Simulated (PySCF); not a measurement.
**AlCl (aluminium monochloride) at CCSDT/STO-6G**

What is the vertical singlet–triplet gap of AlCl (aluminium monochloride) at CCSDT/STO-6G? The job is set up through a Python script.

Program for the calculation: PySCF 2.14.0.

15 further runs of the same task are left out: 4 that didn't finish, 11 set aside as unsound or not needed.

**What is known from experiment.**

For the free AlCl molecule, ultraviolet absorption in laser-ablated gas cooled by helium puts the A¹Π(v′=0) ← X¹Σ⁺(v=0) Q branch of Al³⁵Cl, a peak of overlapping lines, at 38237.4877 ± 0.0005 cm⁻¹ [1]. Laser-induced fluorescence in a cryogenic buffer-gas beam used the same Q transitions, at a nominal wavelength of 261.5 nm [2]. A Dunham fit to the absorption data, which cover only the 0–0 and 1–1 bands, gives a minimum-to-minimum energy Tₑ of 38253.22 ± 0.02 cm⁻¹ [1]. The Q-branch peak lies about 16 cm⁻¹ below this, chiefly because the zero-point energy is smaller in the A state.

For the A state, the fit gives harmonic frequencies ωₑ of 452.54 ± 0.05 cm⁻¹ (Al³⁵Cl) and 447.19 ± 0.05 cm⁻¹ (Al³⁷Cl) [1]; anharmonicity puts the fundamentals about 11 cm⁻¹ lower. The rotational constants Bₑ are 0.24535 ± 0.00002 and 0.23958 ± 0.00002 cm⁻¹, respectively [1]. The equilibrium bond length is reported as 2.1220 Å [1], but Bₑ implies a bond about 0.002 Å longer, so the third decimal is doubtful.

For the a³Π₁ state, two experimental Tₑ values quoted from earlier work are 24593.84 and 24855.46 cm⁻¹ [1]. Their difference is close to the zero-point energy of the triplet state, so the higher value may refer to its v=0 level, counted from the ground-state minimum, rather than to its own minimum. The same two experiments give a³Π₁–a³Π₀ splittings of 65.84 and 62.36 cm⁻¹, and a³Π₂–a³Π₁ splittings of 64.16 and 64.29 cm⁻¹ [1]; the spread is thus much larger for the lower interval.

Sources

[1] "Spectroscopy on the $A^1\Pi \leftarrow X^1\Sigma^+$ Transition of Buffer-Gas Cooled AlCl" (2021, arXiv:2105.01211)
[2] "Low Duty Cycle Pulsed UV Technique for Spectroscopy of Aluminum Monochloride" (2024, arXiv:2406.03483)

The runs below aren't set against these values.

**1. The structure to begin with**

AlCl: 2 atoms, total charge 0, spin state singlet. As SMILES, `[Al][Cl]`. Geometry: the measured bond length.

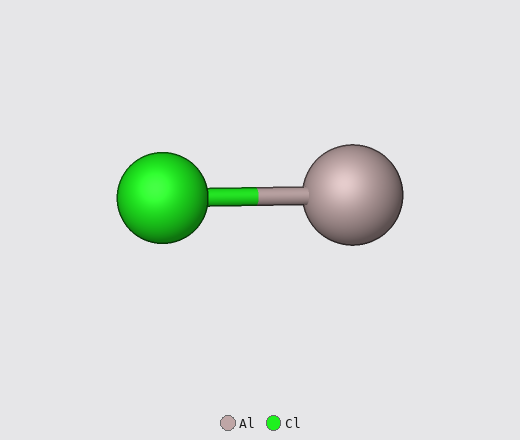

The structure, seen from a chosen angle (aluminium light grey, chlorine green).

**2. A single-point energy at CCSDT/STO-6G**

Contents of mol.xyz:

```xyz
2
AlCl
Al     0.000000     0.000000     0.000000
Cl     0.000000     0.000000     2.130113
```

Contents of calc.py:

```python
# aluminium monochloride
from pyscf import gto, cc

mol = gto.M(
    atom='mol.xyz',
    charge=0,
    basis='sto-6g',
    max_memory=1860,
    verbose=4,
)

mf = mol.RHF()
mf.conv_tol = 1e-10
mf.kernel()
if not mf.converged:
    mf = mf.newton().run(mf.mo_coeff, mf.mo_occ)

mycc = cc.CCSDT(mf, frozen=10)
mycc.kernel()
etot = mycc.e_tot
print('Final energy', etot)
```

Started as:

```console
$ OMP_NUM_THREADS=1 python calc.py
```

The log of the run:

```text
PySCF version 2.14.0

[INPUT] num. atoms = 2
[INPUT] num. electrons = 30
[INPUT] charge = 0
[INPUT] spin (= nelec alpha-beta = 2S) = 0
[INPUT] symmetry False subgroup None
[INPUT] Mole.unit = angstrom
[INPUT] Symbol           X                Y                Z      unit          X                Y                Z       unit  Magmom
[INPUT]  1 Al     0.000000000000   0.000000000000   0.000000000000 AA    0.000000000000   0.000000000000   0.000000000000 Bohr   0.0
[INPUT]  2 Cl     0.000000000000   0.000000000000   2.130113000000 AA    0.000000000000   0.000000000000   4.025330184376 Bohr   0.0

nuclear repulsion = 54.9023284742734
number of shells = 10
number of NR pGTOs = 108
number of NR cGTOs = 18
basis = sto-6g
ecp = {}

******** <class 'pyscf.scf.hf.RHF'> ********
method = RHF
initial guess = minao
damping factor = 0
level_shift factor = 0
DIIS = <class 'pyscf.scf.diis.CDIIS'>
diis_start_cycle = 1
diis_space = 8
diis_damp = 0
SCF conv_tol = 1e-10
SCF conv_tol_grad = None
SCF max_cycles = 50
direct_scf = True
direct_scf_tol = 1e-13
Set gradient conv threshold to 1e-05
Initial guess from minao.
init E= -698.496043219875
  HOMO = -0.230713472979082  LUMO = 0.217422122695417  gap/eV = 12.19439
cycle= 1 E= -698.99973679911  delta_E= -0.504  |g|= 0.171  |ddm|= 1.55
  HOMO = -0.223365612242055  LUMO = 0.294289748477272  gap/eV = 14.08612
cycle= 2 E= -699.022072657385  delta_E= -0.0223  |g|= 0.0235  |ddm|= 0.543
  HOMO = -0.217100798979956  LUMO = 0.320770996467827  gap/eV = 14.63624
cycle= 3 E= -699.022409165994  delta_E= -0.000337  |g|= 0.00493  |ddm|= 0.0677
  HOMO = -0.217249002530731  LUMO = 0.320577978899589  gap/eV = 14.63502
cycle= 4 E= -699.022432816074  delta_E= -2.37e-05  |g|= 0.00121  |ddm|= 0.0178
  HOMO = -0.217237400997805  LUMO = 0.320497180368701  gap/eV = 14.63250
cycle= 5 E= -699.022434470578  delta_E= -1.65e-06  |g|= 0.000158  |ddm|= 0.00514
  HOMO = -0.217215524994447  LUMO = 0.32051282515489  gap/eV = 14.63233
cycle= 6 E= -699.022434493556  delta_E= -2.3e-08  |g|= 3.92e-06  |ddm|= 0.000565
  HOMO = -0.217215221131532  LUMO = 0.320513700398283  gap/eV = 14.63235
cycle= 7 E= -699.022434493562  delta_E= -6.25e-12  |g|= 3.28e-07  |ddm|= 7.49e-06
  HOMO = -0.217215211500697  LUMO = 0.320513684666817  gap/eV = 14.63235
Extra cycle  E= -699.022434493562  delta_E= 2.27e-13  |g|= 6.07e-08  |ddm|= 6.06e-07
converged SCF energy = -699.022434493562

******** <class 'pyscf.cc.rccsdt.RCCSDT'> ********
RCCSDT nocc = 5, nmo = 8
Allocating only the i<=j<=k part of the T3 amplitude in memory
frozen orbitals 10
max_cycle = 50
conv_tol = 1e-07
conv_tol_normt = 1e-06
diis with the T3 amplitude
diis_space = 6
diis_start_cycle = 0
diis_start_energy_diff = 1e+09
einsum_backend: numpy
_make_eris_incore_RCCSDT
blksize  5    blksize_oovv  4    blksize_oooo  4    blksize_vvvv  1

WARN: A large `blksize` is being used, which may cause large memory consumption
      for storing contraction intermediates. If memory is sufficient, consider using
      `pyscf.cc.rccsdt_highm.RCCSDT` instead.

WARN: A large `blksize_oovv` is being used, which may cause large memory consumption
      for storing contraction intermediates. If memory is sufficient, consider using
      `pyscf.cc.rccsdt_highm.RCCSDT` instead.

WARN: A large `blksize_oooo` is being used, which may cause large memory consumption
      for storing contraction intermediates. If memory is sufficient, consider using
      `pyscf.cc.rccsdt_highm.RCCSDT` instead.

Approximate memory usage estimate
    T3 memory                7.38 KB
    R3 memory                7.38 KB
    Symmetrized T3 memory    6.33 KB
    ERIs memory              32.0 KB
    T1-ERIs memory           32.0 KB
    Intermediates memory     32.0 KB
    Block workspace          30.4 KB
    T3 einsum buffer         30.4 KB
Total estimated memory        178 KB
Init t2, MP2 energy = -699.046696072778  E_corr(MP2) -0.024261579216
Init E_corr(RCCSDT) = -0.0242615792164118
cycle =  1  E_corr(RCCSDT) = -0.031806061877  dE = -7.544482661047e-03  norm(d tamps) = 5.50476736e-02
cycle =  2  E_corr(RCCSDT) = -0.035844709745  dE = -4.038647867168e-03  norm(d tamps) = 2.50737310e-02
cycle =  3  E_corr(RCCSDT) = -0.037472845139  dE = -1.628135394845e-03  norm(d tamps) = 1.16345444e-02
cycle =  4  E_corr(RCCSDT) = -0.038433895417  dE = -9.610502774508e-04  norm(d tamps) = 5.62268266e-03
cycle =  5  E_corr(RCCSDT) = -0.038410754305  dE =  2.314111234344e-05  norm(d tamps) = 4.64220283e-04
cycle =  6  E_corr(RCCSDT) = -0.038402224664  dE =  8.529640278733e-06  norm(d tamps) = 1.81894192e-04
cycle =  7  E_corr(RCCSDT) = -0.038403515203  dE = -1.290538734808e-06  norm(d tamps) = 4.44778699e-05
cycle =  8  E_corr(RCCSDT) = -0.038403115460  dE =  3.997432969083e-07  norm(d tamps) = 9.75729777e-06
cycle =  9  E_corr(RCCSDT) = -0.038403117007  dE = -1.547020657411e-09  norm(d tamps) = 3.56240692e-06
cycle = 10  E_corr(RCCSDT) = -0.038403099554  dE =  1.745285868604e-08  norm(d tamps) = 1.03073227e-06
cycle = 11  E_corr(RCCSDT) = -0.038403126800  dE = -2.724657952730e-08  norm(d tamps) = 3.38501942e-07
RCCSDT converged
E(RCCSDT) = -699.0608376203626   E_corr = -0.03840312680047921
E_corr(same-spin) = -0.0021403493080159
E_corr(oppo-spin) = -0.0362627774924633
Final energy -699.0608376203626
```

It took 0.87 s on 1 thread of Arm Neoverse V2, shared host; peak memory 0.12 GiB.

**3. The triplet at the same level**

Contents of input.xyz:

```xyz
2

Al     0.000000     0.000000     0.000000
Cl     0.000000     0.000000     2.130113
```

Contents of run.py:

```python
from pyscf import gto, scf, cc

mol = gto.M(
    atom='input.xyz',
    verbose=3,
    max_memory=1860,
    basis='sto-6g',
    spin=2,
    charge=0,
)

mf = scf.UHF(mol)
mf.conv_tol = 1e-10
mf.kernel()
if not mf.converged:
    mf = mf.newton().run(mf.mo_coeff, mf.mo_occ)

mycc = cc.CCSDT(mf, frozen=10)
mycc.kernel()
e_tot = mycc.e_tot
print(f'total energy: {e_tot:.8f} hartree')
```

Started as:

```console
$ OMP_NUM_THREADS=1 python run.py
```

The log of the run:

```text
WARN: HOMO 0.217422122695417 >= LUMO -0.230713472979082

converged SCF energy = -698.880701070367  <S^2> = 2.0007488  2S+1 = 3.0004992
_make_eris_incore_UCCSDT

WARN: A large `blksize_v_aaa` is being used, which may cause large memory consumption
      for storing contraction intermediates. If memory is sufficient, consider using
      `pyscf.cc.uccsdt_highm.UCCSDT` instead.

WARN: A large `blksize_v_aab` is being used, which may cause large memory consumption
      for storing contraction intermediates. If memory is sufficient, consider using
      `pyscf.cc.uccsdt_highm.UCCSDT` instead.

UCCSDT converged
E(UCCSDT) = -698.8931011735937   E_corr = -0.01240010322622597
E_corr(same-spin) = -0.00158238533496284
E_corr(oppo-spin) = -0.0108177178912631
total energy: -698.89310117 hartree
```

Run time: 0.78 s. Hardware: 1 thread of Arm Neoverse V2, shared host; peak memory 0.1 GiB.

**4. Summary of results**

At CCSDT/STO-6G, 10 core orbitals frozen:

```
                                                           quantity          value
                                              singlet: total energy  -699.06084 Eh
                      singlet: dipole moment (Hartree–Fock density)         4.34 D
                       singlet: HOMO energy (Hartree–Fock orbitals)       -5.91 eV
                       singlet: LUMO energy (Hartree–Fock orbitals)        8.72 eV
                     singlet: HOMO–LUMO gap (Hartree–Fock orbitals)       14.63 eV
              singlet: correlation energy (10 core orbitals frozen)      -38.4 mEh
                                             singlet: T1 diagnostic          0.008
                                              triplet: total energy  -698.89310 Eh
                      triplet: dipole moment (Hartree–Fock density)         5.24 D
triplet: HOMO energy (Hartree–Fock orbitals) (highest over α and β)       -2.28 eV
 triplet: LUMO energy (Hartree–Fock orbitals) (lowest over α and β)        4.88 eV
              triplet: correlation energy (10 core orbitals frozen)      -12.4 mEh
                         triplet: ⟨S²⟩ of the reference determinant          2.001
                                             triplet: T1 diagnostic          0.011
                   vertical energy of the triplet above the singlet       4.564 eV
```

In words: At this shape the triplet lies 4.56 eV (440 kJ/mol) above the singlet. In a minimal basis such a difference can be off by several eV, whatever the method.
